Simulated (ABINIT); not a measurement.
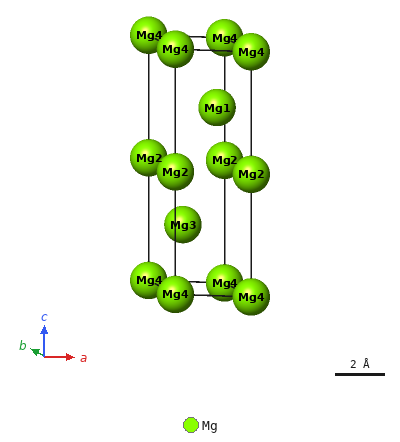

The structure (spheres-only view of the cell of the calculation, seen slightly off an axis; atoms are numbered from 1 in the order of the input). An atom can appear more than once, as a periodic image.

Run report: Mg, positron calculation (part 1 of 2)

System: Mg (P6₃/mmc, 4 atoms in the cell).
Method: Kohn-Sham DFT of a periodic cell, LDA, JTH PAW LDA v2.0, no spin polarisation (ABINIT 10.8.3).

The structure derives from a Materials Project entry.

What the program printed
```
.Version 10.8.3 of ABINIT
 DATASET    1 : space group P6_3/m m c (#194); Bravais hP (primitive hexag.)
================================================================================
 Values of the parameters that define the memory need for DATASET  1.
     intxc =       0    ionmov =       0      iscf =      17    lmnmax =       8
     lnmax =       4     mgfft =      72  mpssoang =       2    mqgrid =    4645
     natom =       4  nloc_mem =       2    nspden =       1   nspinor =       1
    nsppol =       1      nsym =      24    n1xccc =       1    ntypat =       1
    occopt =       4   xclevel =       1
       mpw =        1538          nfft =       41472          nkpt =          16
 PAW method is used; the additional fine FFT grid is defined by:
   mgfftf=        96    nfftf =     86400
================================================================================
================================================================================

 DATASET    2 : space group P6_3/m m c (#194); Bravais hP (primitive hexag.)
================================================================================
 Values of the parameters that define the memory need for DATASET  2.
     intxc =       0    ionmov =       0      iscf =      17    lmnmax =       8
     lnmax =       4     mgfft =      72  mpssoang =       2    mqgrid =    4645
     natom =       4  nloc_mem =       2    nspden =       1   nspinor =       1
    nsppol =       1      nsym =      24    n1xccc =       1    ntypat =       1
    occopt =       2   xclevel =       1
       mpw =         755          nfft =       41472          nkpt =           1
 PAW method is used; the additional fine FFT grid is defined by:
   mgfftf=        96    nfftf =     86400
================================================================================
================================================================================

--------------------------------------------------------------------------------
------------- Echo of variables that govern the present computation ------------
--------------------------------------------------------------------------------
 -outvars: echo values of preprocessed input variables --------
            acell      6.0033314026E+00  6.0033314026E+00  1.9499823130E+01 Bohr
              amu      2.43050000E+01
             ecut      1.40000000E+01 Hartree
           getden1          0
           getden2          1
              ixc           7
      ixcpositron1          1
      ixcpositron2         31
           jdtset        1    2
           kptopt1          1
           kptopt2          0
         kptrlatt        7    0    0      0    7    0      0    0    2
          kptrlen1     3.89996463E+01
          kptrlen2     3.00000000E+01
            natom           4
            nband1         24
            nband2          1
           ndtset           2
            ngfft          24      24      72
          ngfftdg          30      30      96
             nkpt1         16
             nkpt2          1
            nline1          4
            nline2         10
           nnsclo1          0
           nnsclo2          2
            nstep          80
             nsym          24
           ntypat           1
           occopt1          4
           occopt2          2
        optforces1          2
        optforces2          0
        optstress1          1
        optstress2          0
        pawecutdg      2.80000000E+01 Hartree
         positron1          0
         positron2          1
           prtden1          1
           prtden2          0
        prtebands           0
           prteig           0
            prtwf           0
            rprim      1.0000000000E+00  0.0000000000E+00  0.0000000000E+00
                      -5.0000000000E-01  8.6602540380E-01  0.0000000000E+00
                       0.0000000000E+00  0.0000000000E+00  1.0000000000E+00
           shiftk1     0.00000000E+00  0.00000000E+00  0.00000000E+00
           shiftk2     5.00000000E-01  5.00000000E-01  5.00000000E-01
          spgroup         194
           toldfe1     0.00000000E+00 Hartree
           toldfe2     1.00000000E-07 Hartree
           tolvrs1     1.00000000E-10
           tolvrs2     0.00000000E+00
           tsmear1     3.67493222E-03 Hartree
           tsmear2     1.00000000E-02 Hartree
            typat      1  1  1  1
           useylm           1
           xangst      1.5884130828E+00  9.1707072096E-01  7.7391465075E+00
                       0.0000000000E+00  0.0000000000E+00  5.1594310050E+00
                       2.7423411134E-16  1.8341414419E+00  2.5797155025E+00
                       0.0000000000E+00  0.0000000000E+00  0.0000000000E+00
            xcart      3.0016657013E+00  1.7330125007E+00  1.4624867347E+01
                       0.0000000000E+00  0.0000000000E+00  9.7499115650E+00
                       5.1822736482E-16  3.4660250014E+00  4.8749557825E+00
                       0.0000000000E+00  0.0000000000E+00  0.0000000000E+00
             xred      6.6666666667E-01  3.3333333333E-01  7.5000000000E-01
                       0.0000000000E+00  0.0000000000E+00  5.0000000000E-01
                       3.3333333333E-01  6.6666666667E-01  2.5000000000E-01
                       0.0000000000E+00  0.0000000000E+00  0.0000000000E+00
            znucl       12.00000

================================================================================

 chkinp: Checking input parameters for consistency, jdtset=   1.

 chkinp: Checking input parameters for consistency, jdtset=   2.

================================================================================
== DATASET  1 ==================================================================

--- !DatasetInfo
iteration_state: {dtset: 1, }
dimensions: {natom: 4, nkpt: 16, mband: 24, nsppol: 1, nspinor: 1, nspden: 1, mpw: 1538, }
cutoff_energies: {ecut:  14.0, pawecutdg:  28.0, }
electrons: {nelect:   4.00000000E+01, charge:   0.00000000E+00, occopt:   4.00000000E+00, tsmear:   3.67493222E-03, }
meta: {optdriver: 0, ionmov: 0, optcell: 0, iscf: 17, paral_kgb: 0, }
...

 Exchange-correlation functional for the present dataset will be:
  LDA: Perdew-Wang 92 LSD fit to Ceperley-Alder data - ixc=7
  J.P.Perdew and Y.Wang, PRB 45, 13244 (1992)

 Real(R)+Recip(G) space primitive vectors, cartesian coordinates (Bohr,Bohr^-1):
 R(1)=  6.0033314  0.0000000  0.0000000  G(1)=  0.1665742  0.0961716  0.0000000
 R(2)= -3.0016657  5.1990375  0.0000000  G(2)=  0.0000000  0.1923433  0.0000000
 R(3)=  0.0000000  0.0000000 19.4998231  G(3)=  0.0000000  0.0000000  0.0512825
 Unit cell volume ucvol=  6.0861961E+02 bohr^3
 Angles (23,13,12)=  9.00000000E+01  9.00000000E+01  1.20000000E+02 degrees

 Coarse grid specifications (used for wave-functions):

 getcut: wavevector=  0.0000  0.0000  0.0000  ngfft=  24  24  72
         ecut(hartree)=     14.000   => boxcut(ratio)=   2.19216

 Fine grid specifications (used for densities):

 getcut: wavevector=  0.0000  0.0000  0.0000  ngfft=  30  30  96
         ecut(hartree)=     28.000   => boxcut(ratio)=   2.06679

--- Pseudopotential description ------------------------------------------------
- pspini: atom type   1  psp file is ./Mg.LDA_PW-JTH.xml
 Pseudopotential format is: paw10
 basis_size (lnmax)=  4 (lmn_size=  8), orbitals=   0   0   1   1
 Spheres core radius: rc_sph= 1.90157919
 Shapefunction is SIN type: shapef(r)=[sin(pi*r/rshp)/(pi*r/rshp)]**2
 Radius for shape functions =  1.70710089
 Compensation charge density is not taken into account in XC energy/potential

   1.73842798E+03                                ecore*ucvol(ha*bohr**3)
--------------------------------------------------------------------------------

================================================================================

--- !BeginCycle
iteration_state: {dtset: 1, }
solver: {iscf: 17, nstep: 80, nline: 4, wfoptalg: 10, }
tolerances: {tolvrs: 1.00E-10, }
...

     iter   Etot(hartree)      deltaE(h)  residm     nres2
 ETOT  1  -251.82807900761    -2.518E+02 8.589E+00 8.495E-01
 ETOT  2  -253.94752115143    -2.119E+00 1.247E-02 8.513E-02
 ETOT  3  -253.94848813605    -9.670E-04 2.500E-03 2.387E-02
 ETOT  4  -253.94866114511    -1.730E-04 7.250E-04 3.350E-04
 ETOT  5  -253.94866149927    -3.542E-07 1.788E-04 5.675E-05
 ETOT  6  -253.94866164662    -1.474E-07 3.766E-04 3.133E-06
 ETOT  7  -253.94866164975    -3.123E-09 5.126E-05 3.333E-07
 ETOT  8  -253.94866165395    -4.200E-09 1.154E-04 6.879E-08
 ETOT  9  -253.94866165312     8.278E-10 1.236E-05 1.553E-09
 ETOT 10  -253.94866165317    -5.232E-11 2.451E-05 5.167E-11

 At SCF step   10       nres2   =  5.17E-11 < tolvrs=  1.00E-10 =>converged.

 Cartesian components of stress tensor (hartree/bohr^3)
  sigma(1 1)=  1.02715670E-04  sigma(3 2)=  0.00000000E+00
  sigma(2 2)=  1.02715670E-04  sigma(3 1)=  0.00000000E+00
  sigma(3 3)=  1.27279346E-06  sigma(2 1)=  0.00000000E+00

--- !ResultsGS
iteration_state: {dtset: 1, }
comment   : Summary of ground state results
lattice_vectors:
- [  6.0033314,   0.0000000,   0.0000000, ]
- [ -3.0016657,   5.1990375,   0.0000000, ]
- [  0.0000000,   0.0000000,  19.4998231, ]
lattice_lengths: [   6.00333,    6.00333,   19.49982, ]
lattice_angles: [ 90.000,  90.000, 120.000, ] # degrees, (23, 13, 12)
lattice_volume:   6.0861961E+02
convergence: {deltae: -5.232E-11, res2:  5.167E-11, residm:  2.451E-05, diffor: null, }
etotal    :  -2.53948662E+02
entropy   :   0.00000000E+00
fermie    :   1.58011196E-01
cartesian_stress_tensor: # hartree/bohr^3
- [  1.02715670E-04,   0.00000000E+00,   0.00000000E+00, ]
- [  0.00000000E+00,   1.02715670E-04,   0.00000000E+00, ]
- [  0.00000000E+00,   0.00000000E+00,   1.27279346E-06, ]
pressure_GPa:  -2.0271E+00
xred      :
- [  6.6667E-01,   3.3333E-01,   7.5000E-01, Mg]
- [  0.0000E+00,   0.0000E+00,   5.0000E-01, Mg]
- [  3.3333E-01,   6.6667E-01,   2.5000E-01, Mg]
- [  0.0000E+00,   0.0000E+00,   0.0000E+00, Mg]
cartesian_forces: # hartree/bohr
- [ -3.92459522E-29,  -4.20803705E-29,  -0.00000000E+00, ]
- [ -5.60656459E-30,  -9.71085473E-30,  -0.00000000E+00, ]
- [  5.04590813E-29,   6.15020800E-29,  -0.00000000E+00, ]
- [ -5.60656459E-30,  -9.71085473E-30,  -0.00000000E+00, ]
force_length_stats: {min:   1.12131292E-29, max:   7.95526538E-29, mean:   3.98800555E-29, }
...

 Integrated electronic density in atomic spheres:
 ------------------------------------------------
 Atom  Sphere_radius  Integrated_density
    1        1.90158          8.23192100
    2        1.90158          8.23152631
    3        1.90158          8.23192100
    4        1.90158          8.23152631

================================================================================

 ----iterations are completed or convergence reached----

 Mean square residual over all n,k,spin=   76.964E-09; max=  24.509E-06
 reduced coordinates (array xred) for    4 atoms
       0.666666666667      0.333333333333      0.750000000000
       0.000000000000      0.000000000000      0.500000000000
       0.333333333333      0.666666666667      0.250000000000
       0.000000000000      0.000000000000      0.000000000000
 rms dE/dt=  1.2890E-28; max dE/dt=  2.0195E-28; dE/dt below (all hartree)
    1       0.000000000000      0.000000000000      0.000000000000
    2       0.000000000000      0.000000000000      0.000000000000
    3      -0.000000000000     -0.000000000000      0.000000000000
    4       0.000000000000      0.000000000000      0.000000000000

 cartesian coordinates (angstrom) at end:
    1      1.58841308280000     0.91707072095538     7.73914650750000
    2      0.00000000000000     0.00000000000000     5.15943100500000
    3      0.00000000000000     1.83414144191076     2.57971550250000
    4      0.00000000000000     0.00000000000000     0.00000000000000

 cartesian forces (hartree/bohr) at end:
    1     -0.00000000000000    -0.00000000000000    -0.00000000000000
    2     -0.00000000000000    -0.00000000000000    -0.00000000000000
    3      0.00000000000000     0.00000000000000    -0.00000000000000
    4     -0.00000000000000    -0.00000000000000    -0.00000000000000
 frms,max,avg= 2.8709893E-29 6.1502080E-29   0.000E+00  0.000E+00  0.000E+00 h/b
```

Run time: the ABINIT run behind this (4 atoms in its input) needed 17 s of wall time on one thread of Arm Neoverse V2. Command: `abinit run.abi > log 2>&1`. The host was shared with other jobs, which can slow a run.
